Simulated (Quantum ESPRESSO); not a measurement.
# Band structure of HgSe

HgSe (space group F4̄3m, No. 216); a = 6.078 Å. The bands below were calculated in Quantum ESPRESSO with the LDA functional (a plane-wave cutoff of 544 eV and 8 × 8 × 8 k-points). Zero is the Fermi level.

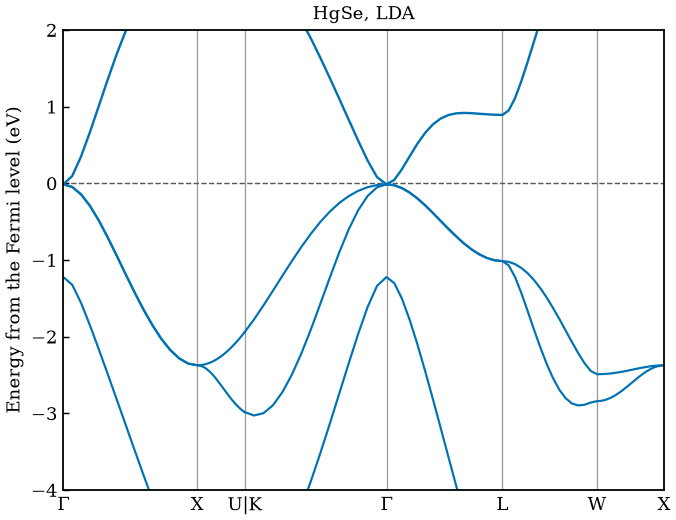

There is no gap: one band passes through the Fermi level on the path. It runs from −0.01 eV at Γ to 3.48 eV at W. No spin–orbit coupling is included, which for Hg changes the bands noticeably.

Wall times in the study that this comes from, which may hold more runs than are used here (Quantum ESPRESSO's pw.x, LDA, HgSe, 2 atoms, cutoff 544.2 eV), all on 4 MPI ranks of Arm Neoverse V2, shared host:

| run | k-mesh | wall time |
| --- | --- | --- |
| SCF | 8×8×8 | 4.6 s |
| bands at fixed density | – | 19 s |

Each time is that of one step. Some steps read the files of earlier runs, which need not all be listed here.

[This study's Quantum ESPRESSO runs used version 7.5.]
